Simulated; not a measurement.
**Single-point calculation of C2H4B**

System: C2H4B, multiplicity 2.
Method: UKS wB97M-V/def2-TZVPP.

The geometry comes from this level: PBE0-D4/def2-TZVP.

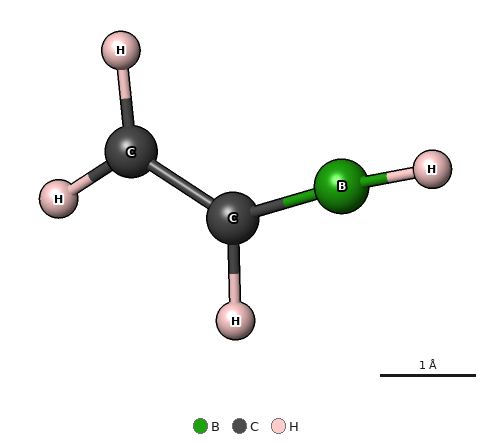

Figure 1. The input geometry (ball-and-stick view, seen at a tilt). Bond lengths as drawn: B–C 1.43 Å, B–H 1.17 Å, C–C 1.38 Å and C–H 1.08 to 1.10 Å.

## Results in brief

| quantity | value |
| --- | --- |
| outcome | converged |
| total energy | −2811.6572 eV |
| ⟨S²⟩ | 0.775 |
| SCF solution under orbital rotations | stable |
| hardware | 2 threads of Arm Neoverse V2, 23 GiB of memory available, shared host |
| wall time | 9 s (CPU time 17 s) |
| peak memory | 0.38 GiB |

## Input
```yaml
crystal:
  periodic: [false, false, false]
  atoms:
    - {symbol: B, position_ang: [-1.251199, -0.306491, -0.728522]}
    - {symbol: C, position_ang: [-0.063941, 0.291560, -0.214832]}
    - {symbol: C, position_ang: [0.904361, -0.082509, 0.693805]}
    - {symbol: H, position_ang: [-2.253766, -0.710170, -1.186889]}
    - {symbol: H, position_ang: [0.064439, 1.274751, -0.690097]}
    - {symbol: H, position_ang: [1.739359, 0.566740, 0.918693]}
    - {symbol: H, position_ang: [0.860745, -1.033880, 1.207842]}
basis:
  gaussian: {orbitals: def2-TZVPP}
magnetization: {spin_polarized: true, initial_magnetization: 1}
hamiltonian: {xc: {name: wB97M-V}}
```

Run as:
```bash
dft run in.yaml --threads 2 --pin off --events-out ev --progress --plain --max-ram 4352MiB
```

## Log
```
Functional definition: wB97M-V
  name "wB97M-V"
  cite "Mardirossian & Head-Gordon, J. Chem. Phys. 144, 214110 (2016) doi:10.1063/1.4952647"
  cite "Becke, J. Chem. Phys. 107, 8554 (1997) doi:10.1063/1.475007"
  cite "Vydrov & Van Voorhis, J. Chem. Phys. 133, 244103 (2010) doi:10.1063/1.3521275"
  # Of w^i u^j: cxij and so on, Table III.
  parameter omega = 0.3/bohr
  parameter cx = 0.15
  parameter cx01 = 1.007
  parameter cx10 = 0.259
  parameter css00 = 0.443
  parameter css04 = -1.437
  parameter css10 = -4.535
  parameter css20 = -3.390
  parameter css43 = 4.278
  parameter cos00 = 1.000
  parameter cos10 = 1.358
  parameter cos20 = 2.924
  parameter cos21 = -8.812
  parameter cos60 = -1.390
  parameter cos61 = 9.142
  parameter b = 6.0
  parameter c = 0.01
  gx(w, u) = 1 - cx + cx01*u + cx10*w
  gss(w, u) = css00 + css04*u^4 + css10*w + css20*w^2 + css43*w^4*u^3
  gos(w, u) = cos00 + cos10*w + (cos20 + cos21*u)*w^2 + (cos60 + cos61*u)*w^6
  exchange = spin_sum(e_x_unif_sr(omega)*gx(b97_w, b97_u_x)) + cx*exact_x_sr(omega) + exact_x_lr(omega)
  correlation = spin_sum(e_c_pw_mod_same_spin*gss(b97_w, b97_u_same))
      + integral(e_c_pw_mod_opposite_spin*gos(b97_w_opposite, b97_u_opposite)) + vv10(b, c)
765 factors; their error is unknown
208 factors; integrals over basis functions are off by at most 1.4e-5 eV
mean field evaluation 1: about -2806.0844 eV, gradient 3.3e1 eV
mean field evaluation 2: about -2806.3690 eV, gradient 3.2e1 eV
mean field evaluation 4: about -2811.6230 eV, gradient 1.3e0 eV
mean field evaluation 8: about -2811.6663 eV, gradient 1.1e-1 eV
mean field evaluation 16: about -2811.6571 eV, gradient 6.5e-3 eV
mean field -2811.65712835 eV, -103.3264936572 hartree, gradient 4.7e-5 eV, S^2 0.775337; 2 other end points of the search recorded, 0 dependent functions left out
reference -2811.65717330 eV, -103.3264953092 hartree; 11, 10 occupied and 138, 139 virtual orbitals, 765 factors
Total energy: -2811.65717330 eV, -103.3264953092 hartree
```
